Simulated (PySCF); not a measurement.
**1-Butyne: NMR shifts and electronic excitations at several levels of theory**

Aim: compute the NMR shifts and electronic excitations of 1-Butyne (`C#CCC`) at several levels, and see how far they spread and what each costs.

Programs: PySCF 2.14.0, with density-fitted response routines of our own. Each step states its level of theory. These are calculated values for one molecule in the gas phase, unless marked as measured. Atoms are numbered from 0 throughout.

**What was measured.**

From Pretsch, Buehlmann, Badertscher, Structure Determination of Organic Compounds, 4th ed. (2009), for a solution: 13C shift of C2 against TMS 12.3 ppm; 13C shift of C3 against TMS 13.8 ppm; 1H shift of H5, H6 against TMS 2.16 ppm; 1H shift of H7, H8, H9 against TMS 1.15 ppm.

NIST CCCBDB Release 22 (SRD 101), experimental dipoles reports, for the gas: dipole moment 0.782 D.

From NIST CCCBDB Release 22 (SRD 101), experimental polarizabilities, for the gas: polarisability 7.41 Å³.

The runs below are set against these values where they give the same quantity.

## Step 1: Starting geometry

10 atoms, charge 0, multiplicity 1; geometry from: MMFF94s.

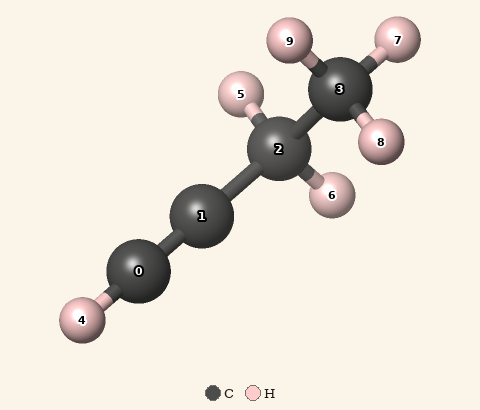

As it starts; carbon dark grey, hydrogen pink, atoms numbered; sticks join atoms by distance.

## Step 2: Optimising the geometry at PBE0-D3(BJ)/def2-SVP

What the job is given:

```
{"job": {"xc": "PBE0", "basis": "def2-SVP", "d3": "d3bj", "grid": 1, "kind": "geom"}, "charge": 0, "multiplicity": 1}
C      2.285347     0.071938     0.170228
C      1.127356    -0.246016     0.173456
C     -0.288275    -0.639177     0.178822
C     -1.181370     0.508329    -0.261403
H      3.312947     0.354287     0.167302
H     -0.579493    -0.961532     1.184662
H     -0.437986    -1.493901    -0.490108
H     -2.231181     0.198588    -0.251642
H     -0.932623     0.836431    -1.276579
H     -1.074720     1.371053     0.405261
```

Started as:

```console
$ OMP_NUM_THREADS=1 python probes_run.py task.json out
```

The driver reads the jobs from task.json and runs them one after another.

Log:

```text
step   0  E = -155.66001701  max force = 0.026065
step   1  E = -155.66077388  max force = 0.004184
step   2  E = -155.66079656  max force = 0.000315
step   3  E = -155.66080051  max force = 0.000377
optimisation converged
```

It took 7.9 s on 1 thread, shared host.

Step by step:

| step | energy from step 0 (eV) | largest force component (eV/Å) |
| --- | --- | --- |
| 0 | 0.0000 | 1.3403 |
| 1 | -0.0206 | 0.2152 |
| 2 | -0.0212 | 0.0162 |
| 3 | -0.0213 | 0.0194 |

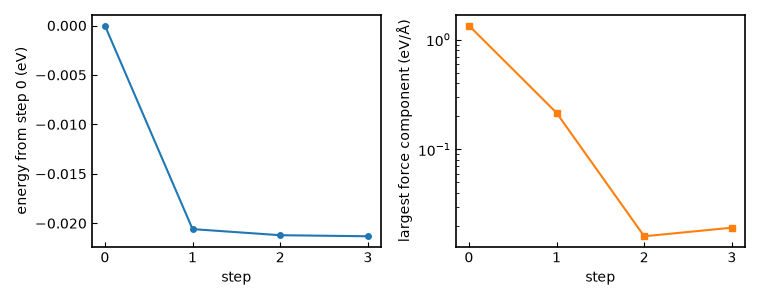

Energy and force, step by step.

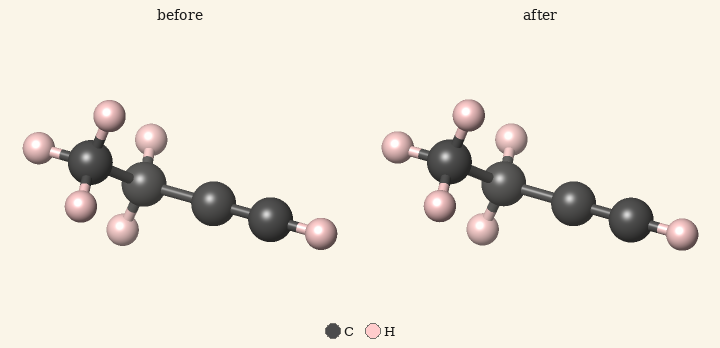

Before and after, at one scale.

Distances of close pairs at the start and the end, largest changes first:

| bond | before (Å) | after (Å) | change (Å) |
| --- | --- | --- | --- |
| C1–C2 | 1.469 | 1.458 | -0.011 |
| C0–C1 | 1.201 | 1.211 | +0.010 |
| C2–C3 | 1.519 | 1.528 | +0.008 |
| C0–H4 | 1.066 | 1.074 | +0.008 |
| C2–H5 | 1.096 | 1.104 | +0.008 |
| C2–H6 | 1.096 | 1.104 | +0.008 |
| C3–H7 | 1.095 | 1.100 | +0.005 |
| C3–H9 | 1.095 | 1.100 | +0.004 |

The next job starts from the end point, and lists it.

```csv
at the end point,value
point group (found at 0.08 Å tolerance),Cs
"rotational constants (GHz, main isotopes)","27.582, 4.510, 4.073"
dipole moment (D),0.77
```

## Step 3: NMR shieldings: PBE0/cc-pVDZ

What the job is given:

```
{"job": {"kind": "nmr", "xc": "PBE0", "basis": "cc-pVDZ", "pop": true}, "charge": 0, "multiplicity": 1}
C      2.297359     0.043640     0.184750
C      1.127939    -0.271248     0.183276
C     -0.287500    -0.622240     0.171818
C     -1.192800     0.526321    -0.269381
H      3.335341     0.319019     0.187217
H     -0.575806    -0.963845     1.180746
H     -0.431053    -1.492304    -0.491593
H     -2.246854     0.212123    -0.260952
H     -0.940394     0.857586    -1.287222
H     -1.086051     1.391360     0.401267
```

Level: GIAO PBE0/cc-pVDZ NMR shielding, non-relativistic, gas phase.

Log:

```text
coarse grid: 8064 points
cycle   1  E = -155.7377363384  dE =  3.085e-01  |g| = 3.246e-01  |ddm| = 5.911e+00
cycle   2  E = -155.7452392598  dE = -7.503e-03  |g| = 2.869e-01  |ddm| = 1.244e+00
cycle   3  E = -155.7682782773  dE = -2.304e-02  |g| = 2.664e-02  |ddm| = 5.791e-01
cycle   4  E = -155.7683691500  dE = -9.087e-05  |g| = 1.912e-02  |ddm| = 6.073e-02
cycle   5  E = -155.7684456057  dE = -7.646e-05  |g| = 8.387e-03  |ddm| = 3.123e-02
cycle   6  E = -155.7684626024  dE = -1.700e-05  |g| = 1.643e-03  |ddm| = 1.240e-02
cycle   7  E = -155.7684633587  dE = -7.563e-07  |g| = 1.575e-04  |ddm| = 2.927e-03
final grid: 77064 points
cycle   8  E = -155.7752465064  dE = -1.531e-05  |g| = 5.868e-03  |ddm| = 5.052e-02
cycle   9  E = -155.7752446438  dE =  1.863e-06  |g| = 6.531e-03  |ddm| = 2.232e-02
cycle  10  E = -155.7752554594  dE = -1.082e-05  |g| = 1.639e-03  |ddm| = 1.172e-02
cycle  11  E = -155.7752561432  dE = -6.838e-07  |g| = 2.225e-04  |ddm| = 2.189e-03
cycle  12  E = -155.7752561554  dE = -1.218e-08  |g| = 5.541e-05  |ddm| = 4.065e-04
cycle  13  E = -155.7752561562  dE = -8.182e-10  |g| = 8.466e-06  |ddm| = 1.071e-04
converged SCF energy = -155.7752561562

GIAO shielding tensors (ppm)
atom      isotropic    diamagn.    paramagn.     s11        s22        s33       span
  0 C      128.420     266.552    -138.132     64.652     65.029    255.580    190.928
  1 C      114.877     251.777    -136.900     21.701     28.098    294.831    273.130
  2 C      181.188     249.625     -68.437    169.374    181.154    193.035     23.660
  3 C      180.835     244.612     -63.777    169.281    176.987    196.237     26.956
  4 H       29.728      33.917      -4.189     24.903     24.943     39.338     14.435
  5 H       29.188      28.358       0.830     24.125     28.355     35.082     10.957
  6 H       29.188      28.359       0.829     24.126     28.355     35.082     10.956
  7 H       30.406      28.360       2.045     26.308     27.811     37.097     10.789
  8 H       30.179      29.476       0.703     26.548     28.438     35.551      9.004
  9 H       30.179      29.476       0.703     26.547     28.439     35.551      9.003
```

Run time: 4.5 s. Hardware: 1 thread, shared host.

The references, computed at this level on geometries of the same kind, shield at (ppm): 1H TMS 31.29, 13C TMS 196.8. Their shielding less the atom's gives the shift. The references are single molecules in the gas phase. Atoms listed in one row are averaged.

```csv
atoms,environment,σ (ppm),δ (ppm),measured
C1,alkyne carbon,114.9,81.9,–
C0,terminal alkyne carbon,128.4,68.3,–
C3,methyl carbon,180.8,15.9,13.8
C2,propargylic sp3 CH2,181.2,15.6,12.3
"H5, H6",hydrogen on a propargylic sp3 CH2,29.19,2.10,2.16
H4,hydrogen on a terminal alkyne carbon,29.73,1.56,–
"H7, H8, H9",hydrogen on a methyl carbon,30.25,1.04,1.15
```

Measured values: solution, not stated per compound (mostly CDCl3 or CCl4); Pretsch, Buehlmann, Badertscher, Structure Determination of Organic Compounds, 4th ed. (2009), against TMS.

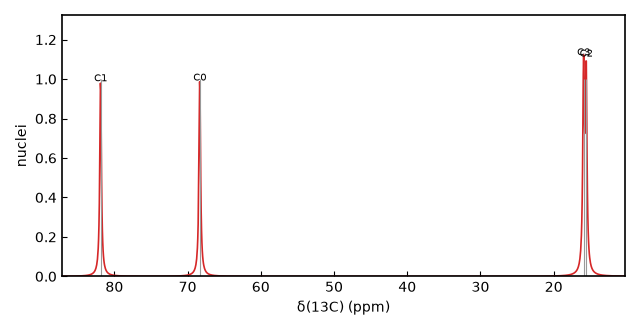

13C lines at the computed shifts, without couplings. Lines are broadened to a width of 0.27 ppm (Lorentzian).

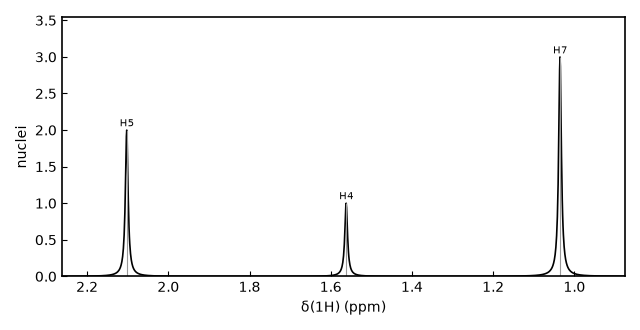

1H lines at the computed shifts, without couplings. Lines are broadened to a width of 0.01 ppm (Lorentzian).

The run also stored atomic charges by several schemes (e):

```
atoms  Mulliken    IAO  Hirshfeld  ESP fit
   C0     -0.42  -0.26      -0.14    -0.46
   C1      0.28  -0.02      -0.04    -0.06
   C2     -0.08  -0.26      -0.04     0.20
   C3     -0.08  -0.40      -0.10    -0.28
```

Hirshfeld charges:

```csv
atom,value (e)
C0,-0.14
C1,-0.04
C2,-0.04
C3,-0.10
H4,0.09
H5,0.05
H6,0.05
H7,0.04
H8,0.04
H9,0.04
```

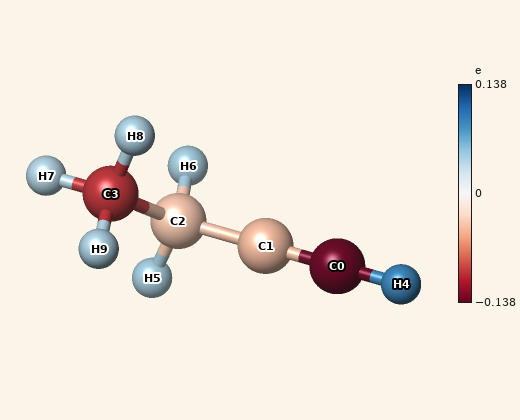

Hirshfeld charges, as colours on the atoms.

Mayer bond orders: C0–C1 2.54, C1–C2 1.13, C2–C3 1.08.

## Step 4: Shielding tensors: PBE0/cc-pVTZ

Same as in step 3 but for these lines:

```diff
@@ -1,2 +1,2 @@
-{"job": {"kind": "nmr", "xc": "PBE0", "basis": "cc-pVDZ", "pop": true}, "charge": 0, "multiplicity": 1}
+{"job": {"kind": "nmr", "xc": "PBE0", "basis": "cc-pVTZ", "pop": true}, "charge": 0, "multiplicity": 1}
 C      2.297359     0.043640     0.184750
```

Level: GIAO PBE0/cc-pVTZ NMR shielding, non-relativistic, gas phase.

Log:

```text
coarse grid: 8064 points
cycle   1  E = -155.7912074328  dE =  2.746e-01  |g| = 3.746e-01  |ddm| = 6.435e+00
cycle   2  E = -155.7962558718  dE = -5.048e-03  |g| = 3.477e-01  |ddm| = 1.274e+00
cycle   3  E = -155.8278170970  dE = -3.156e-02  |g| = 2.647e-02  |ddm| = 6.671e-01
cycle   4  E = -155.8279475016  dE = -1.304e-04  |g| = 1.192e-02  |ddm| = 5.177e-02
cycle   5  E = -155.8279774205  dE = -2.992e-05  |g| = 4.386e-03  |ddm| = 2.276e-02
cycle   6  E = -155.8279806370  dE = -3.217e-06  |g| = 2.400e-03  |ddm| = 7.387e-03
final grid: 77064 points
cycle   7  E = -155.8216825536  dE = -4.156e-05  |g| = 8.852e-03  |ddm| = 1.232e-01
cycle   8  E = -155.8216356132  dE =  4.694e-05  |g| = 1.621e-02  |ddm| = 3.371e-02
cycle   9  E = -155.8217005190  dE = -6.491e-05  |g| = 2.804e-03  |ddm| = 2.135e-02
cycle  10  E = -155.8217024027  dE = -1.884e-06  |g| = 2.232e-04  |ddm| = 4.021e-03
cycle  11  E = -155.8217024127  dE = -9.991e-09  |g| = 9.158e-05  |ddm| = 4.570e-04
cycle  12  E = -155.8217024149  dE = -2.146e-09  |g| = 1.475e-05  |ddm| = 1.787e-04
cycle  13  E = -155.8217024149  dE = -5.417e-11  |g| = 1.954e-06  |ddm| = 2.742e-05
converged SCF energy = -155.8217024149

GIAO shielding tensors (ppm)
atom      isotropic    diamagn.    paramagn.     s11        s22        s33       span
  0 C      116.111     259.756    -143.645     47.031     47.616    253.685    206.654
  1 C       99.584     261.760    -162.175     -1.479      5.227    295.005    296.484
  2 C      172.498     240.703     -68.205    161.500    171.776    184.218     22.718
  3 C      172.003     242.714     -70.711    160.611    167.203    188.194     27.583
  4 H       29.712      30.547      -0.835     24.820     24.835     39.480     14.660
  5 H       29.066      28.781       0.285     23.894     28.310     34.995     11.101
  6 H       29.066      28.781       0.285     23.895     28.309     34.994     11.100
  7 H       30.301      29.073       1.228     26.071     27.625     37.207     11.136
  8 H       30.138      29.314       0.824     26.496     28.375     35.542      9.045
  9 H       30.138      29.314       0.824     26.496     28.376     35.541      9.045
```

Run time: 16 s. Hardware: 1 thread, shared host.

Key values: δ C1 87.7, C0 71.2, C3 15.3, C2 14.8, H5 2.22, H4 1.58 ppm (means over like atoms).

## Step 5: NMR shieldings: PBE0/aug-cc-pVDZ

Same as in step 4 but for these lines:

```diff
@@ -1,2 +1,2 @@
-{"job": {"kind": "nmr", "xc": "PBE0", "basis": "cc-pVTZ", "pop": true}, "charge": 0, "multiplicity": 1}
+{"job": {"kind": "nmr", "xc": "PBE0", "basis": "aug-cc-pVDZ", "pop": true}, "charge": 0, "multiplicity": 1}
 C      2.297359     0.043640     0.184750
```

Level: GIAO PBE0/aug-cc-pVDZ NMR shielding, non-relativistic, gas phase.

Log:

```text
coarse grid: 8064 points
cycle   1  E = -155.7441682090  dE =  3.000e-01  |g| = 3.308e-01  |ddm| = 1.157e+01
cycle   2  E = -155.7486131939  dE = -4.445e-03  |g| = 3.094e-01  |ddm| = 2.107e+00
cycle   3  E = -155.7760601317  dE = -2.745e-02  |g| = 2.204e-02  |ddm| = 9.493e-01
cycle   4  E = -155.7761648136  dE = -1.047e-04  |g| = 9.435e-03  |ddm| = 8.138e-02
cycle   5  E = -155.7761851999  dE = -2.039e-05  |g| = 3.681e-03  |ddm| = 3.023e-02
cycle   6  E = -155.7761877219  dE = -2.522e-06  |g| = 1.927e-03  |ddm| = 9.459e-03
final grid: 77064 points
cycle   7  E = -155.7829726559  dE = -1.149e-05  |g| = 8.027e-03  |ddm| = 1.579e-01
cycle   8  E = -155.7829381023  dE =  3.455e-05  |g| = 1.405e-02  |ddm| = 4.158e-02
cycle   9  E = -155.7829883302  dE = -5.023e-05  |g| = 2.761e-03  |ddm| = 2.691e-02
cycle  10  E = -155.7829902650  dE = -1.935e-06  |g| = 1.552e-04  |ddm| = 6.636e-03
cycle  11  E = -155.7829902707  dE = -5.652e-09  |g| = 6.127e-05  |ddm| = 6.881e-04
cycle  12  E = -155.7829902717  dE = -1.058e-09  |g| = 1.089e-05  |ddm| = 2.409e-04
cycle  13  E = -155.7829902718  dE = -3.399e-11  |g| = 1.421e-06  |ddm| = 4.086e-05
converged SCF energy = -155.7829902718

GIAO shielding tensors (ppm)
atom      isotropic    diamagn.    paramagn.     s11        s22        s33       span
  0 C      130.207     249.876    -119.669     67.477     67.847    255.297    187.821
  1 C      113.404     264.260    -150.857     19.280     26.210    294.721    275.441
  2 C      179.532     227.493     -47.961    168.392    178.411    191.792     23.400
  3 C      179.703     212.579     -32.876    168.159    175.857    195.093     26.934
  4 H       29.704      32.157      -2.453     24.834     24.884     39.394     14.560
  5 H       29.097      25.368       3.730     23.987     28.365     34.940     10.954
  6 H       29.097      25.370       3.727     23.987     28.365     34.940     10.953
  7 H       30.312      27.780       2.532     26.117     27.692     37.127     11.010
  8 H       30.188      27.469       2.719     26.612     28.482     35.471      8.859
  9 H       30.188      27.470       2.718     26.612     28.483     35.470      8.859
```

It took 10 s on 1 thread, shared host.

In short: δ C1 81.7, C0 64.9, C2 15.6, C3 15.4, H5 2.30, H4 1.69 ppm (means over like atoms).

## Step 6: Shielding tensors: PBE0/IGLO-III

Same as in step 5 but for these lines:

```diff
@@ -1,2 +1,2 @@
-{"job": {"kind": "nmr", "xc": "PBE0", "basis": "aug-cc-pVDZ", "pop": true}, "charge": 0, "multiplicity": 1}
+{"job": {"kind": "nmr", "xc": "PBE0", "basis": "IGLO-III", "pop": true}, "charge": 0, "multiplicity": 1}
 C      2.297359     0.043640     0.184750
```

Level: GIAO PBE0/IGLO-III NMR shielding, non-relativistic, gas phase.

Log:

```text
coarse grid: 8064 points
cycle   1  E = -155.7935951886  dE =  2.744e-01  |g| = 3.751e-01  |ddm| = 1.983e+00
cycle   2  E = -155.7975370951  dE = -3.942e-03  |g| = 3.488e-01  |ddm| = 4.644e-01
cycle   3  E = -155.8294795464  dE = -3.194e-02  |g| = 2.843e-02  |ddm| = 2.313e-01
cycle   4  E = -155.8296260605  dE = -1.465e-04  |g| = 1.274e-02  |ddm| = 2.039e-02
cycle   5  E = -155.8296528538  dE = -2.679e-05  |g| = 7.227e-03  |ddm| = 8.264e-03
cycle   6  E = -155.8296640882  dE = -1.123e-05  |g| = 2.367e-03  |ddm| = 3.569e-03
cycle   7  E = -155.8296654548  dE = -1.367e-06  |g| = 3.028e-04  |ddm| = 1.153e-03
final grid: 77064 points
cycle   8  E = -155.8285484358  dE = -5.471e-05  |g| = 5.670e-03  |ddm| = 6.519e-02
cycle   9  E = -155.8285471519  dE =  1.284e-06  |g| = 6.002e-03  |ddm| = 6.674e-03
cycle  10  E = -155.8285559457  dE = -8.794e-06  |g| = 1.268e-03  |ddm| = 3.315e-03
cycle  11  E = -155.8285562874  dE = -3.417e-07  |g| = 4.897e-04  |ddm| = 6.645e-04
cycle  12  E = -155.8285563433  dE = -5.585e-08  |g| = 1.043e-04  |ddm| = 2.328e-04
cycle  13  E = -155.8285563459  dE = -2.677e-09  |g| = 1.641e-05  |ddm| = 6.876e-05
cycle  14  E = -155.8285563460  dE = -6.537e-11  |g| = 2.207e-06  |ddm| = 1.207e-05
converged SCF energy = -155.8285563460

GIAO shielding tensors (ppm)
atom      isotropic    diamagn.    paramagn.     s11        s22        s33       span
  0 C      110.852     270.061    -159.209     39.597     40.125    252.834    213.238
  1 C       93.214     253.194    -159.980    -11.598     -4.316    295.557    307.155
  2 C      168.529     247.233     -78.705    157.097    167.786    180.703     23.606
  3 C      168.131     246.445     -78.314    156.119    163.319    184.955     28.836
  4 H       29.700      31.009      -1.309     24.776     24.800     39.524     14.748
  5 H       29.113      28.928       0.185     23.897     28.404     35.040     11.143
  6 H       29.113      28.928       0.185     23.897     28.404     35.039     11.142
  7 H       30.381      28.136       2.245     26.117     27.758     37.268     11.151
  8 H       30.214      29.368       0.846     26.538     28.503     35.599      9.060
  9 H       30.214      29.368       0.846     26.538     28.504     35.598      9.060
```

Run time: 15 s. Hardware: 1 thread, shared host.

This run: δ C1 90.6, C0 72.9, C3 15.6, C2 15.2, H5 2.26, H4 1.67 ppm (means over like atoms).

(Continued in part 2 of 3.)
